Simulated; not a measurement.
# Atoms in RbMnF₃

RbMnF₃ (space group Pm3̄m, No. 221); a = 4.288 Å. The picture shows the structure after relaxing cell and atoms with PBE.

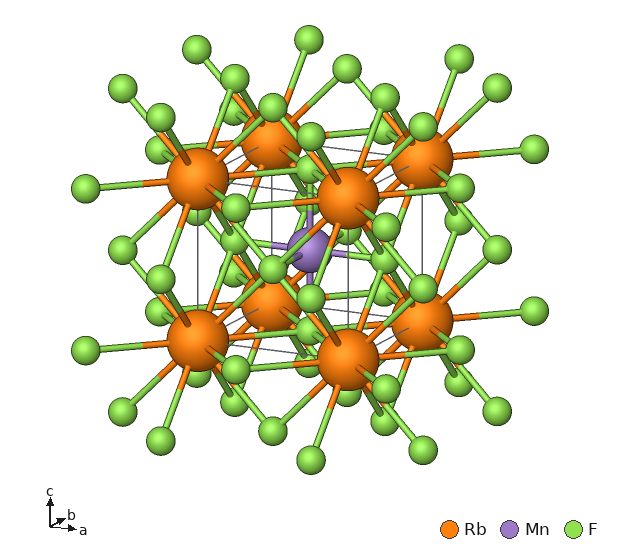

The frame is the conventional cell. Atoms beyond the cell are drawn where they complete the neighbours of those inside.

Around each Rb lie twelve F, at the corners of a regular cuboctahedron, 3.03 Å away. Around each Mn lie six F, at the corners of a regular octahedron, 2.14 Å away. The RbF₁₂ cuboctahedra share faces and corners with one another. The MnF₆ octahedra share corners with one another. Each F is bound to two Mn and four Rb. The bonds link all atoms into one three-dimensional net.

With 1 formula unit in a cell of 78.9 Å³ the density is 4.16 g/cm³.

The run (cell relaxation, PBE, spin-polarised, RbMnF3, 10 atoms, k-mesh 6×6×6, cutoff 420 eV) took 32 s on 4 threads of Arm Neoverse V1, shared host.
